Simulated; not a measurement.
# AlN (F-43m) under uniaxial strain along [001], part 3 of 3

Aim: how do the optical modes of AlN (F-43m) shift and split under this strain?

DFT LDA, scalar-relativistic, plane waves, PAW; PAW set soft_1.

So far, mean high-frequency dielectric constant: step 4 (zone-centre response at rest) 4.54; step 6 (strain 4 %) 4.58.

## (8) Zone-centre modes of the member: uniaxial strain of -4 % along [001]

The zone-centre modes follow for uniaxial strain of -4 % along [001], with the response to a field.

The input, input.yaml:

```yaml
crystal:
  lattice:
    - [0.0, 2.2038807595, 2.0842027819]
    - [2.2038807595, 0.0, 2.0842027819]
    - [2.2038807595, 2.2038807595, 0.0]
  atoms:
    - { symbol: "N", position: [0.25, 0.25, 0.25] }
    - { symbol: Al, position: [0.0, 0.0, 0.0] }
kpoints:
  mp_grid: { grid: [12, 12, 12] }
hamiltonian:
  xc: lda
  pseudopotentials: { kind: paw, paw: { folder: soft_1 }, xc_functional: pbe }
scf:
  occupations: { method: fixed }
output:
  eigenvalues: true
phonons:
  method: dfpt
  dielectric: true
  rigid_motions: translations
```

Started as:

```console
$ dft run input.yaml --threads 4 --pin off --max-ram 10240MiB --backend cpu --events-out ev --progress --plain --runs-dir out
```

Numbers of over 12 decimals in the logs are rounded to 6 here.

The log of the run:

```text
[...]
Crystal: 2 atoms, lattice volume = 20.246 Å³
Basis set: ecut = 420 eV, 395 PW (Γ), exchange–correlation on 48×48×48 points (8 copies of the dense FFT grid, shifted against one another)
Bands: 8, of which v1, the nominal top of the filled ones, is band 4 counted from 1 (3 counted from 0)
Symmetry: 8 space group operations
k-points: 868 of 1728 (irreducible under 1 space group operation, time reversal used)
[...]
optical modes at Γ + LO–TO along q̂ = [1.0000, 0.0000, 0.0000]:
      ω (cm⁻¹)  modes    IR ((D/Å)²/amu)
[...]
optical modes at Γ + LO–TO along q̂ = [0.0000, 1.0000, 0.0000]:
      ω (cm⁻¹)  modes    IR ((D/Å)²/amu)
[...]
681.83      1            16.3901
        920.42      1            16.3901
  optical modes at Γ + LO–TO along q̂ = [0.0000, 0.0000, 1.0000]:
      ω (cm⁻¹)  modes    IR ((D/Å)²/amu)
        681.83      2            32.7802
        891.48      1            16.0355
[key lines of the parts left out:]
SCF converged after 8 iterations
Free energy (F): -889.794304 eV
Fermi energy:    7.124073 eV
```

Run time: 18 s. Hardware: 4 threads of Arm Neoverse V2, shared host; peak memory 0.7 GiB; 67 s of CPU time.

Numbers from this step:

```
sum-rule residual before enforcement                    : 8.02e-5 eV/Å²
miss of the charge sum rule                             : 8.36e-6 e
highest optical mode at the zone centre (no LO-TO term) : 681.8 cm⁻¹
lowest optical zone-centre mode                         : 652.4 cm⁻¹
mean high-frequency dielectric constant                 : 4.537
largest Born charge (third of the trace)                : -2.550 e
mean static dielectric constant                         : 8.336
top of the zone-centre spectrum with the field          : 920.4 cm⁻¹
```

Without the LO-TO term. Patterns of degenerate modes are one choice out of their space. The modes at Γ (shares of kinetic energy by element, %):

```csv
mode,frequency (cm⁻¹),symmetry,N %,Al %
1,0.0,acoustic,34,66
2,0.0,acoustic,34,66
3,0.0,acoustic,34,66
4,652.4,B2,66,34
5,681.8,E,66,34
6,681.8,E,66,34
```

Transverse modes. Infrared lines, with heights relative to the strongest:

```csv
position (cm⁻¹),label,relative intensity
652,B2,49
682,E,100
```

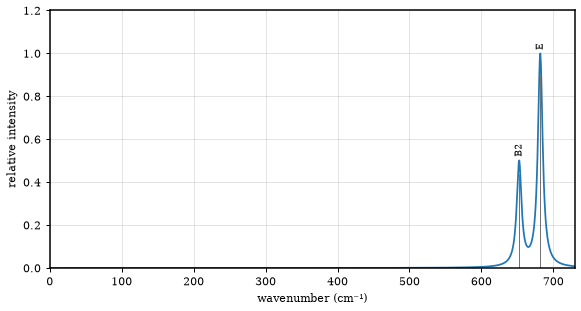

The infrared spectrum, broadened with Lorentzians of width 8 cm⁻¹; bars mark the lines.

Without the LO-TO term the lowest optical mode is real, 652 cm⁻¹, and the highest lies at 681.8 cm⁻¹.

## (9) The series together

The members are set side by side, also those not shown above.

Stress is positive in compression; energies are extrapolated to zero smearing, and E0 is that at rest; the axis is the direction of the strain; the edges not held and the atoms are relaxed in each cell. State of the crystal along the series:

```csv
strain (%),stress along the axis (GPa),free strain along [100] (%),free strain along [010] (%),E - E0 (meV/atom),gap on mesh (eV),ε∞ along the axis,"ε∞ across the axis, mean",ε0 along the axis,"ε0 across the axis, mean","largest Born charge in size, a third of the trace (e)","top mode with the field, highest of q along x, y and z (cm⁻¹)"
-4,6.115,1.512,1.512,8.464,2.96,4.577,4.516,8.546,8.23,2.55,920.4
-3,4.804,1.119,1.119,4.895,3.026,4.562,4.52,8.473,8.25,2.547,916.3
-2,3.348,0.7351,0.7351,2.221,3.096,4.55,4.525,8.418,8.278,2.545,911.9
-1,1.747,0.3618,0.3618,0.5729,3.171,4.543,4.532,8.379,8.313,2.545,907.2
0,8.81e-4,0,0,0,3.25,4.539,4.539,8.357,8.357,2.544,902.3
1,-1.891,-0.3492,-0.3492,0.5848,3.208,4.54,4.548,8.351,8.407,2.545,903.7
2,-3.923,-0.6863,-0.6863,2.417,3.162,4.544,4.557,8.361,8.466,2.547,904.6
3,-6.094,-1.011,-1.011,5.553,3.117,4.554,4.568,8.388,8.532,2.549,904.9
4,-8.393,-1.321,-1.321,10.06,3.072,4.567,4.58,8.431,8.605,2.552,904.6
```

Without the LO-TO term; optical modes are counted from below at rest and tracked from member to member by their patterns, and modes that stay within 0.3 cm⁻¹ of each other stand once; labels, where given, are those at rest; the edges not held and the atoms are relaxed in each cell. Optical modes along the series:

```csv
strain (%),"optical mode 1 T2, doublet (cm⁻¹)","optical mode 2 T2, singlet (cm⁻¹)"
-4,681.8,652.4
-3,678.2,656.6
-2,674.2,660.1
-1,669.8,662.9
0,665,665
1,659.8,666.3
2,654.2,666.9
3,648.3,666.8
4,642.1,665.8
```

Value and slope at zero strain of a cubic (a lower polynomial where under five rows exist) through the rows within 2 % of rest. Slopes at rest:

```csv
mode,frequency (cm⁻¹),shift per percent of strain (cm⁻¹),shift per GPa of compressive stress (cm⁻¹)
"optical mode 1 T2, doublet",665,-5,2.75
"optical mode 2 T2, singlet",665,1.72,-0.94
```

## (10) What came out

```
members                                                          : 9
highest optical mode at the zone centre (no LO-TO term), at rest : 665.0 cm⁻¹
Young’s modulus along [001]                                      : 182 GPa
optical mode 1 T2, doublet, shift per percent                    : -5.00 cm⁻¹
optical mode 2 T2, singlet, shift per percent                    : 1.72 cm⁻¹
```

What this shows: The stress changes by 1.82 GPa for each percent, a Young’s modulus of 182 GPa along [001]. For each percent the free edge responds with -0.36 %. The strain lowers the symmetry: the level at 665.0 cm⁻¹ splits, into 681.8 and 652.4 cm⁻¹ at -4 %. Within 2 % of rest optical mode 2 T2, singlet bends away from a straight line, so a single slope holds only near rest. The fastest shift in the table of slopes is -5.0 cm⁻¹ for each percent (optical mode 1 T2, doublet), or 2.8 cm⁻¹ for each GPa of compressive stress. For small strain, the measured shift of a line that Raman or infrared light can see, divided by its slope, estimates the stress, if the state of stress is of this kind. For infrared-active modes these slopes hold for the transverse lines; longitudinal ones carry the field and shift otherwise. These are harmonic frequencies at zero temperature: anharmonic shifts, linewidths and thermal expansion are left out. The PAW files were made for PBE; the program adapts parts of them to the functional of the run, but their partial waves stay those of PBE, an approximation that was not tested in this session. Only the zone centre was solved, so an instability at another wavevector cannot show here.

[Logs are printed without paths, hosts, clocks, repeated set-up lines and the standing remarks that a program may print on its own settings, such as how far it seeks lower states.]

[Hosts, paths, dates, database ids (printed as entryN), source tags and the programs' standing remarks are cut or masked in the printed files.]
